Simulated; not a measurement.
## Single-point calculation, with input and output: Sb

Sb (slab, 8 atoms in the cell), computed with DFT PBE+D3(BJ), scalar-relativistic, plane waves, PAW, no spin polarisation.

The structure derives from an entry of the Crystallography Open Database. Figures and captions count atoms from 1; the log counts them from 0 in places.

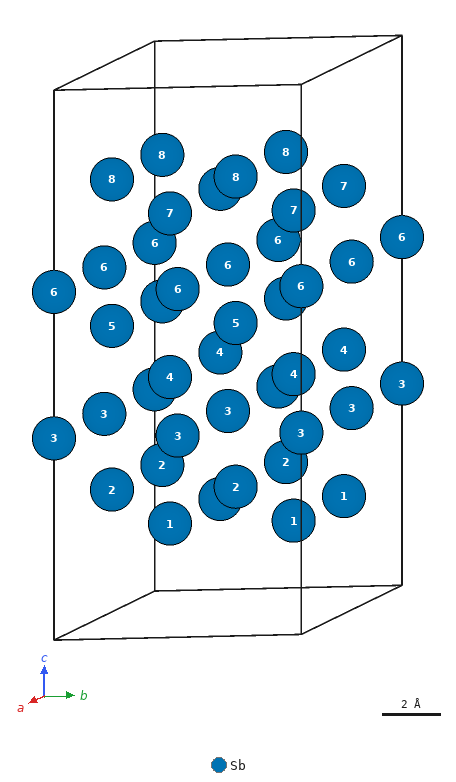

Figure 1. The structure as given in the input (spheres-only view of the 2 × 2 repeat of the cell, with the vacuum cut short, seen slightly off an axis; atoms are numbered from 1 in the order of the input).

Input file
```yaml
crystal:
  lattice:
    - [4.3232166427, 0.0, 0.0]
    - [-2.1616083214, 3.7440154387, 0.0]
    - [0.0, 0.0, 27.5730517206]
  atoms:
    - { symbol: Sb, position: [0.3333333333, 0.6666666667, 0.2720047123] }
    - { symbol: Sb, position: [0.6666666667, 0.3333333333, 0.3276397632] }
    - { symbol: Sb, position: [0.0, 0.0, 0.4054565538] }
    - { symbol: Sb, position: [0.3333333333, 0.6666666667, 0.4610916047] }
    - { symbol: Sb, position: [0.6666666667, 0.3333333333, 0.5389083953] }
    - { symbol: Sb, position: [0.0, 0.0, 0.5945434462] }
    - { symbol: Sb, position: [0.3333333333, 0.6666666667, 0.6723602368] }
    - { symbol: Sb, position: [0.6666666667, 0.3333333333, 0.7279952877] }
basis:
  ecutwfc: 420
kpoints:
  mp_grid: { grid: [9, 9, 1] }
hamiltonian:
  xc: pbe
  dispersion: d3bj
scf:
  occupations: { method: gaussian, width: 0.1 }
output:
  forces: true
  stress: true
  eigenvalues: true
  write_density: true
  write_potential: true
  elf: true
  volumetric_format: npy
efield:
  axis: 3
  dipole_correction: true
```

Launch command:
```bash
dft run input.yaml --threads 1 --pin off --max-ram 2560MiB --backend cpu --events-out ev --progress --plain --runs-dir out
```

Output
```
Engine: dft, x86_64-unknown-linux-gnu
Pseudopotentials: kind: paw
Pseudopotential: Sb, paw, valence charge 15, recommended cutoff 420 eV (normal), Sb.paw
Functional definition: PBE
  parameter kappa = 0.804
  parameter beta = 0.06672455060314922
  exchange = pbe_x(kappa = kappa, mu = beta*pi^2/3)
  correlation = pbe_c(beta = beta)
Crystal: 8 atoms, lattice volume = 446.303 Å³
Basis set: ecut = 420 eV, 8739 PW (Γ), exchange–correlation on 60×60×384 points (8 copies of the dense FFT grid, shifted against one another)
Bands: 72, of which v1, the nominal top of the filled ones, is band 60 counted from 1 (59 counted from 0)
Symmetry: 6 space group operations
k-points: 12 of 81 (time reversal used)
Non-local potential: Sb, projectors of the file, l = 0: 2, l = 1: 2, l = 2: 2, l = 3: 2
PAW form: soft (Blöchl's): semilocal exchange-correlation on the pseudo side does not see the compensation charge
PAW one-centre angular grid: Sb, 590 points (default); XC on 64 Gauss nodes
Initial density: superposition of atomic densities (neutral atoms: chi_scale 0, normalization atom), corrected by the library's trained network
Initial wavefunctions: pseudopotential atomic-orbital guess
Functional: x = pbe(κ = 0.804, μ = 0.2195149727645171), c = pbe(β = 0.06672455060314922)
SCF iter   1: F=—  HF=-51878.767325 eV  |F-HF|=—  |Δ(HF+E_count)|=         —  Δρ=1.46e-3  dr2=4.12e-2  ethr=1.77e-3  p=0.000 e·Å  D=1.39e-13 V/Å  ΔV_dip=-0.00 eV  dr2_dipole=5.99e-7  V_vac-E_F(+/−)=4.27/4.27 eV  ⟨swp⟩=9.6  Hψ=3694  notcnv=0  defer=1
efield: sawtooth ramp at fractional position 0.9500 (placed from the atoms, in the widest stretch of the axis that holds none; the zero of the levels goes with the place), width 0.1000; the density the first Hamiltonian is built on has a dipole p = 0.000 e·Å; the dipole correction subtracts the counter field D = 1.39e-13 V/Å, which shifts the + side's vacuum level by -0.00 eV against the − side's; the planar-averaged density in the ramp window peaks in size at 1.9e-5 e/Å³
preconditioner: auto → LDOS  [insulator: Δε(μ)=0.188 eV  Ē_g=7.729 eV  σ=0.100 eV  W_gap=0.77  n_scr=96 (ndim 8)  ℏωp=11.1 eV  f_vac=0.430  D(μ)=0.77/eV (n_scr^D=4)  ε∞_Penn≈3.1  β→1.0]
SCF iter   2: F=—  HF=-51878.794295 eV  |F-HF|=—  |Δ(HF+E_count)|=   2.70e-2  Δρ=2.42e-3  dr2=3.63e-1  ethr=3.43e-5  p=-0.000 e·Å  D=-4.35e-5 V/Å  ΔV_dip=0.00 eV  dr2_dipole=7.99e-6  V_vac-E_F(+/−)=4.20/4.20 eV  ⟨swp⟩=2.9  Hψ=1887  notcnv=0  defer=66
SCF iter   3: F=—  HF=-51878.764127 eV  |F-HF|=—  |Δ(HF+E_count)|=   3.02e-2  Δρ=7.86e-4  dr2=3.21e-2  ethr=3.43e-5  p=-0.000 e·Å  D=-9.00e-6 V/Å  ΔV_dip=0.00 eV  dr2_dipole=8.46e-10  V_vac-E_F(+/−)=4.25/4.25 eV  ⟨swp⟩=2.1  Hψ=1598  notcnv=0  defer=66
SCF iter   4: F=—  HF=-51878.761137 eV  |F-HF|=—  |Δ(HF+E_count)|=   2.99e-3  Δρ=1.69e-4  dr2=5.39e-4  ethr=2.67e-5  p=-0.000 e·Å  D=-4.70e-6 V/Å  ΔV_dip=0.00 eV  dr2_dipole=1.17e-9  V_vac-E_F(+/−)=4.22/4.22 eV  ⟨swp⟩=1.9  Hψ=844  notcnv=0  defer=66
SCF iter   5: F=—  HF=-51878.761151 eV  |F-HF|=—  |Δ(HF+E_count)|=   1.38e-5  Δρ=1.11e-4  dr2=6.19e-4  ethr=4.49e-7  p=0.000 e·Å  D=2.24e-6 V/Å  ΔV_dip=-0.00 eV  dr2_dipole=3.59e-9  V_vac-E_F(+/−)=4.22/4.22 eV  ⟨swp⟩=3.6  Hψ=1815  notcnv=0  defer=66
SCF iter   6: F=—  HF=-51878.761079 eV  |F-HF|=—  |Δ(HF+E_count)|=   7.24e-5  Δρ=3.53e-5  dr2=1.52e-5  ethr=4.49e-7  p=-0.000 e·Å  D=-7.58e-7 V/Å  ΔV_dip=0.00 eV  dr2_dipole=1.47e-13  V_vac-E_F(+/−)=4.21/4.21 eV  ⟨swp⟩=2.0  Hψ=926  notcnv=0  defer=66
SCF iter   7: F=—  HF=-51878.761257 eV  |F-HF|=—  |Δ(HF+E_count)|=   1.78e-4  Δρ=8.39e-6  dr2=6.97e-7  ethr=1.27e-8  p=0.000 e·Å  D=7.58e-7 V/Å  ΔV_dip=-0.00 eV  dr2_dipole=4.12e-10  V_vac-E_F(+/−)=4.21/4.21 eV  ⟨swp⟩=2.0  Hψ=1416  notcnv=0  defer=14
SCF iter   8: F=-51878.761257 eV  HF=-51878.761257 eV  |F-HF|=1.18e-8  |Δ(HF+E_count)|=   6.95e-8  Δρ=1.84e-6  dr2=2.88e-8  ethr=8.33e-11  p=-0.000 e·Å  D=-2.06e-6 V/Å  ΔV_dip=0.00 eV  dr2_dipole=1.15e-9  V_vac-E_F(+/−)=4.21/4.21 eV  ⟨swp⟩=16.5  Hψ=7586  notcnv=0
SCF 1 converged in 8 iterations: F = -51878.761257 eV  dr2 = 2.88e-8
  greatest PAW one-centre occupation: 0.996 electrons in one spin orbital (limit 2), on the Sb atom at site 5 (counted from 0), in its partial waves of l = 2
```

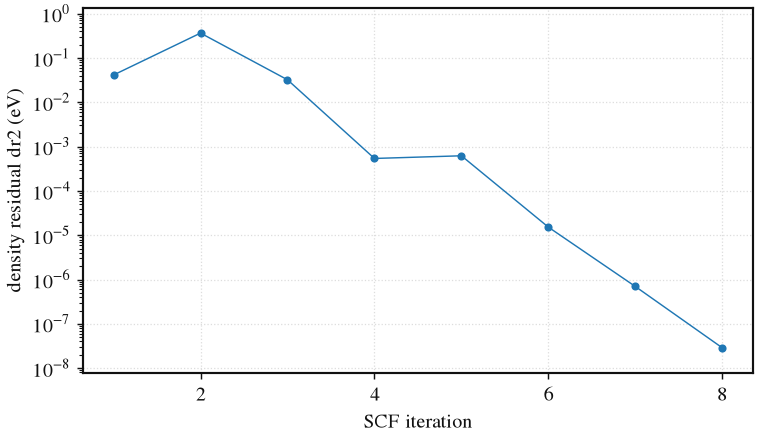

Figure 2. Convergence of the self-consistent field: density residual dr2 against the SCF iteration. The residual comes down, with one marked jump up, by a factor of about 9, at step 2.

```
WARN: The output density's exchange-correlation potential varies sharply where the density is thin. Do not read a vacuum level from v_tot or v_xc, or from such a field of the output density. On a cell that repeats whose density bears no net charge and no dipole along the vacuum's axis use v_es (v_loc + v_h of the components); under efield.dipole_correction with no amplitude use v_es + v_field, which holds any external_charges[].barrier, or the levels of the report's work_function block, which leave it out; under a non-zero efield.amplitude the vacuum is tilted and has no level; on a cell that repeats and bears such a dipole with no correction it is tilted too, and efield.dipole_correction with no amplitude gives each side of its ramp a level where efield: is served; in a cell that repeats whose density bears a net charge (total_charge, or a fill off its count) it is curved and has none; of a slab under crystal.periodic whose density bears no net charge use v_es, which has a level on each side, short of where the two are joined; of another it falls or rises all the way out and has none; of a slab beside external_charges read slab_vacuum_level instead, which it has where they leave it neutral. The grid or the basis barely resolves most such structure, and the values can differ between equally converged runs; as a rule a tighter scf.convergence.dr2_threshold does not remove it. Where the density itself ripples (under the LDA too) a higher basis.ecutwfc lessens it. The files hold the spikes' plane waves up to the density's cutoff. Files: v_tot_of_output_density and the like, and their columns of v_z.tsv (output.write_potential); v_xc_of_output_density and the like, and their columns of v_comp_z.tsv (output.write_potential_components). Measured: with its Gaussian average of σ = 0.25 Å subtracted twice, the exchange-correlation potential is over 0.1 eV at 112 of the grid points where the equally averaged density (valence and model cores) is under 1e-3 e/Å³, and 0.654 eV at the most among them, at an averaged density of 2.3e-8 e/Å³. See output.write_potential in the manual, Limitations
SCF converged after 8 iterations
Free energy (F): -51878.761257 eV
Harris-Foulkes:  -51878.761257 eV  (|F-HF|=1.18e-8)
Internal energy: -51878.757268 eV  (E = F + TS)
E sigma→0 (E₀):  -51878.759262 eV
Entropy (-TS):   -0.003988 eV (-0.499 meV/atom)
Fermi energy:    3.505417 eV
Dipole field:    D = 0.000028 V/Å  (p = 0.000070 e·Å, saw-weighted, corrected)
Work function:   Φ+ = 4.2143 eV   Φ− = 4.2151 eV
Levels:          The Fermi level and band energies are counted from a zero that moves with the ramp; work functions are not
--- Per-component energies (eV) ---
  E_band       = -2131.970855
  E_kinetic    = 1653.737580
  E_local      = -95115.765455  (includes V_loc(G=0)·N_el)
  E_nonlocal   = 2897.200063
  E_hartree    = 46577.683031
  E_xc         = -1106.241589
  E_vxc        = -768.071101  (∫ρ·V_xc dr)
  E_paw        = -36602.236947  (= ΣΔE_a)
  E_vpaw       = -3954.463264  (= ΣTr[D̂ρ^β])
  E_aug_tail   = -0.000012  (compensation charges beyond the density's cutoff)
  E_efield     = 0.000000  (sawtooth field / dipole correction)
  E_vefield    = 0.000000  (∫n·V_field dr)
  E_ewald      = 29820.082500
  E_disp       = -3.216440  (pairwise vdW)
  E_smearing   = -0.003988  (= −TS)
  E_closure    = -0.000000  (closes the sum)
  Σ components = -51878.761257   (vs F -51878.761257, Δ=0.00e0)
--- Forces (eV/Å), atoms counted from 1 ---
  atom   1  Sb    -0.00000000    -0.00000000    -0.03395493
  atom   2  Sb     0.00000000    -0.00000000    -0.05665679
  atom   3  Sb    -0.00000000     0.00000000     0.13735057
  atom   4  Sb     0.00000000    -0.00000000    -0.08054843
  atom   5  Sb    -0.00000000     0.00000000     0.08053793
  atom   6  Sb     0.00000000    -0.00000000    -0.13733792
  atom   7  Sb    -0.00000000     0.00000000     0.05665313
  atom   8  Sb     0.00000000     0.00000000     0.03395554
  max |Σ_I F_I| component: 9.12e-7 eV/Å
--- Stress (GPa, compression-positive) ---
       -0.719511       0.000000       0.000000
        0.000000      -0.719511       0.000000
        0.000000       0.000000       0.141766
  P = ⅓ Tr σ = -0.4324 GPa (-4.324 kbar)
--- Band table (eV; the first three rows and the last of 12) ---
  k-point 0: bands = ["-25.9014", "-25.9014", "-25.8773", "-25.8773", "-25.8409", "-25.8409", "-25.8330", "-25.8330", "-25.8193", "-25.8193", "-25.8096", "-25.8096", "-25.7979", "-25.7964", "-25.7964", "-25.7942", "-25.7942", "-25.7884", "-25.7751", "-25.7698", "-25.7233", "-25.7233", "-25.7183", "-25.7157", "-25.7157", "-25.7082", "-25.6743", "-25.6743", "-25.6435", "-25.6435", "-25.5937", "-25.5937", "-25.5935", "-25.5935", "-25.5504", "-25.5504", "-25.5383", "-25.5383", "-25.5382", "-25.5382", "-9.0803", "-8.6950", "-8.1363", "-7.6183", "-5.1155", "-4.0168", "-2.7623", "-1.6573", "1.7507", "1.7507", "1.8474", "1.8992", "1.8992", "2.1417", "2.1417", "2.2939", "2.2939", "2.4372", "2.8926", "3.2990", "3.3292", "3.8222", "3.8222", "4.5568", "4.5568", "4.7179", "5.2731", "5.3956", "5.3956", "5.7458", "6.0914", "6.0914"]
  k-point 1: bands = ["-25.9007", "-25.8950", "-25.8768", "-25.8722", "-25.8406", "-25.8377", "-25.8328", "-25.8304", "-25.8183", "-25.8157", "-25.8087", "-25.8063", "-25.7970", "-25.7953", "-25.7951", "-25.7937", "-25.7926", "-25.7860", "-25.7743", "-25.7701", "-25.7256", "-25.7237", "-25.7207", "-25.7184", "-25.7156", "-25.7101", "-25.6792", "-25.6747", "-25.6495", "-25.6438", "-25.5949", "-25.5948", "-25.5942", "-25.5941", "-25.5512", "-25.5512", "-25.5413", "-25.5412", "-25.5388", "-25.5387", "-8.9576", "-8.5751", "-8.0217", "-7.5107", "-5.0610", "-4.0196", "-2.8949", "-2.0352", "0.6811", "1.0577", "1.2464", "1.2971", "1.5641", "1.6034", "2.0102", "2.0481", "2.3079", "2.7332", "3.0049", "3.4478", "3.7956", "4.0622", "4.3810", "4.4950", "4.7844", "4.7948", "5.5943", "5.6363", "5.9399", "6.0340", "6.3422", "6.4560"]
  k-point 2: bands = ["-25.8989", "-25.8769", "-25.8755", "-25.8577", "-25.8396", "-25.8322", "-25.8295", "-25.8251", "-25.8154", "-25.8064", "-25.8052", "-25.7984", "-25.7965", "-25.7931", "-25.7922", "-25.7884", "-25.7865", "-25.7803", "-25.7726", "-25.7698", "-25.7321", "-25.7284", "-25.7262", "-25.7248", "-25.7203", "-25.7118", "-25.6918", "-25.6754", "-25.6665", "-25.6447", "-25.5989", "-25.5988", "-25.5956", "-25.5955", "-25.5555", "-25.5555", "-25.5464", "-25.5464", "-25.5400", "-25.5399", "-8.5929", "-8.2208", "-7.6870", "-7.2028", "-4.9659", "-4.1403", "-3.3905", "-2.9228", "-0.6259", "-0.1070", "0.4954", "0.6888", "1.0716", "1.3715", "1.5451", "1.6103", "2.0807", "2.1555", "2.2730", "3.1670", "3.9229", "4.3764", "4.7574", "4.9740", "5.2356", "5.7386", "5.8214", "6.0073", "6.1617", "6.7480", "6.9251", "7.4614"]
  k-point 11: bands = ["-25.8746", "-25.8746", "-25.8415", "-25.8414", "-25.8180", "-25.8180", "-25.8107", "-25.7976", "-25.7976", "-25.7900", "-25.7890", "-25.7870", "-25.7857", "-25.7857", "-25.7774", "-25.7773", "-25.7767", "-25.7719", "-25.7719", "-25.7577", "-25.7577", "-25.7574", "-25.7417", "-25.7417", "-25.7269", "-25.7204", "-25.7204", "-25.7132", "-25.6675", "-25.6675", "-25.6167", "-25.6167", "-25.5973", "-25.5973", "-25.5706", "-25.5705", "-25.5499", "-25.5498", "-25.5459", "-25.5458", "-6.1110", "-6.0739", "-6.0739", "-5.9924", "-5.9924", "-5.9681", "-5.6609", "-5.6609", "-1.3685", "-1.3685", "-1.2733", "-0.9516", "-0.0304", "-0.0304", "0.5316", "0.9991", "0.9991", "1.6138", "2.1459", "2.1459", "4.2245", "4.7762", "4.7762", "5.5914", "6.0519", "6.0519", "6.8656", "7.5592", "7.5592", "8.2756", "8.6230", "8.6230"]
```

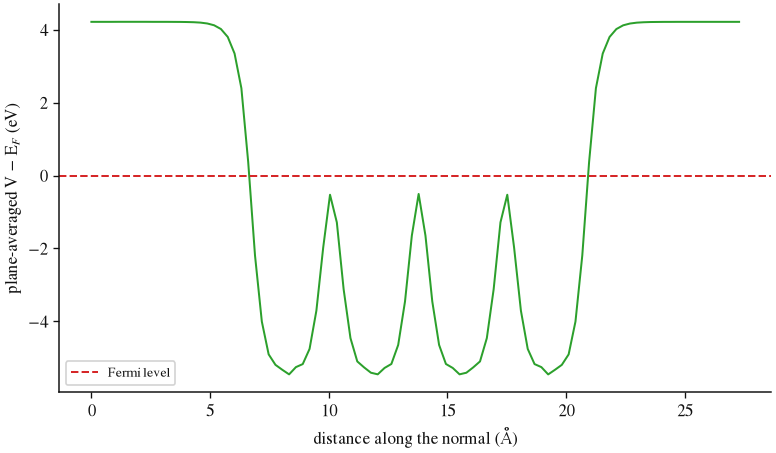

Figure 3. Plane average of the electrostatic potential energy of an electron across the cell, from the Fermi level. The vacuum level lies 4.21 eV above the Fermi level.

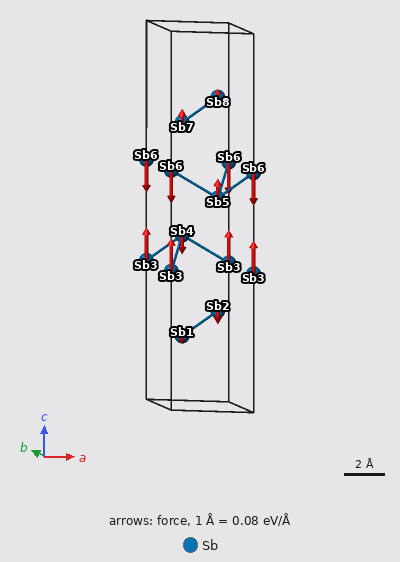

Figure 4. Forces on the atoms as red arrows (ball-and-stick view of the cell of the calculation, with the vacuum cut short, seen slightly off an axis; atoms are numbered from 1 in the order of the input). The largest act on Sb3, Sb6 (0.14 eV/Å); Sb4, Sb5 (0.08 eV/Å); Sb2, Sb7 (0.06 eV/Å). The geometry is not a stationary point of this energy.

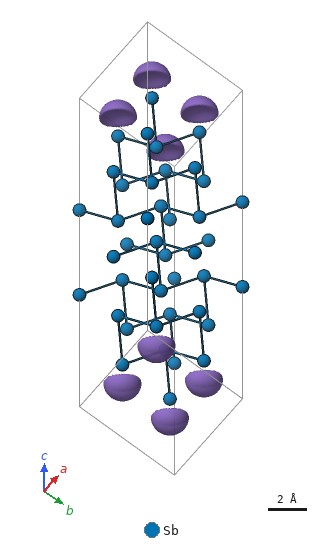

Figure 5. Isosurface of the ELF at 0.75 (purple), seen at an oblique angle. Core shells and regions of very low density are left out. Sticks mark near contacts. Counts are for one cell; the picture repeats the cell along the surface.  Values along the shortest contacts: Sb–Sb (2.93 Å): the ELF peaks at about 0.65 between the atoms. In a PAW calculation such maps are meaningful between the atoms, not at the nuclei.

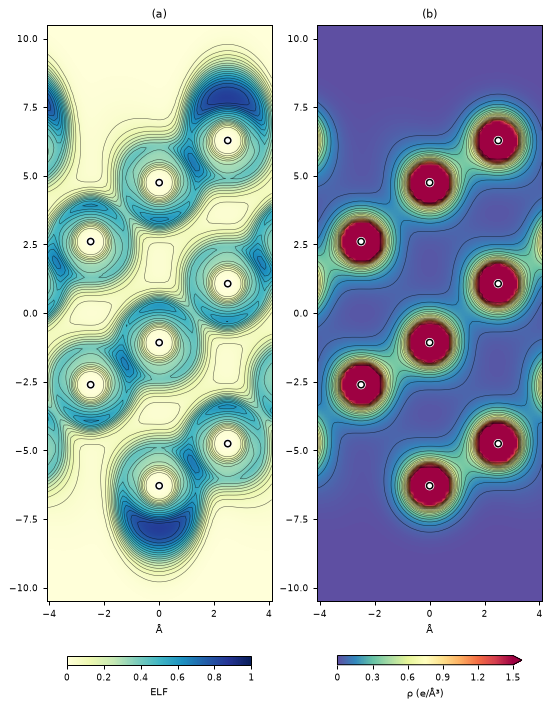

Figure 6. (a) ELF; (b) valence charge density (pseudo) on the (110) plane of the calculation cell, a cut from vacuum to vacuum. Circles mark the nuclei in the plane (Sb). Atoms in the plane: Sb. Sb–Sb (2.93 Å): the density is about 0.34 e/Å³ at the midpoint; the ELF peaks at about 0.65 between the atoms. The density dies away to nearly zero in the vacuum.

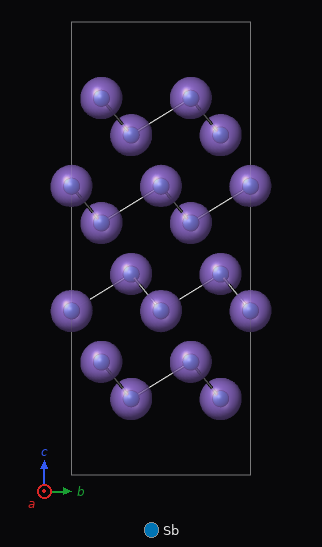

Figure 7. Isosurface of the valence pseudo-density at 0.8 e/Å³ (purple), seen along the a axis. Sticks mark near contacts. At this value the density breaks into separate islands; it holds about 65 % of the electrons treated as valence (semicore included). It is pinched off along the Sb–Sb (2.93 Å) contacts. On the grid the lowest density along these lines, outside the cores, is 0.34 e/Å³ (Sb–Sb, 2.93 Å).

Summary

- outcome: converged
- electrons treated: 120
- free energy: −51878.7613 eV
- work function, top face: 4.21 eV
- work function, bottom face: 4.22 eV
- Fermi energy: 3.505 eV
- gap on the k-point mesh: none (metallic)
- work function (upper face): 4.21 eV
- largest force (length of the vector): 0.137 eV/Å
- hardware: 1 thread of AMD EPYC (Zen 3), 189 GiB of memory available, shared host
- wall time: 1.9 min
- peak memory: 0.7 GiB

Notes

The program warns: the exchange-correlation potential is rough where the density is thin.
